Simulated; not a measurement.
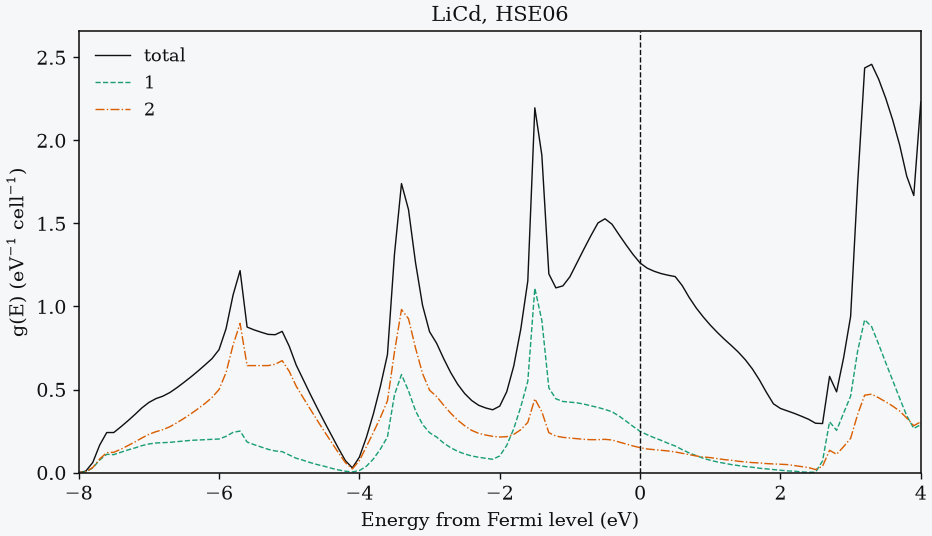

Density of states. Energies are counted from the Fermi level. The partial curves are projected on Löwdin-orthogonalised atomic shells; they sum to less than the total at higher energies, where shells without a projector contribute.

Calculation on LiCd, space group Fd-3m, 4 atoms in the cell; a = 4.76 Å, b = 4.76 Å, c = 4.76 Å, α = 60.00°, β = 60.00°, γ = 60.00°.

Computed with an electronic-structure code: DFT HSE06, scalar-relativistic, plane waves, PAW, no spin polarisation, 6×6×6 k mesh, 420 eV cutoff.

**The numbered curves are projections. Which is which? The candidates: Cd 5s, Li 2s.**

1 is Li 2s; 2 is Cd 5s.

**Metal or insulator, and how many states lie at the Fermi level?**

It is a metal. The density of states at the Fermi level is about 1.3 per eV and cell (mean within 0.25 eV), or 0.32 per atom.

Time and hardware: the HSE06 single point behind this (4 atoms in its input) took 5.1 min on 2 threads of AMD EPYC 7B13 (Zen 3), with a peak memory of 2 GiB. The host was shared, so the time is rough. The program was a development build.
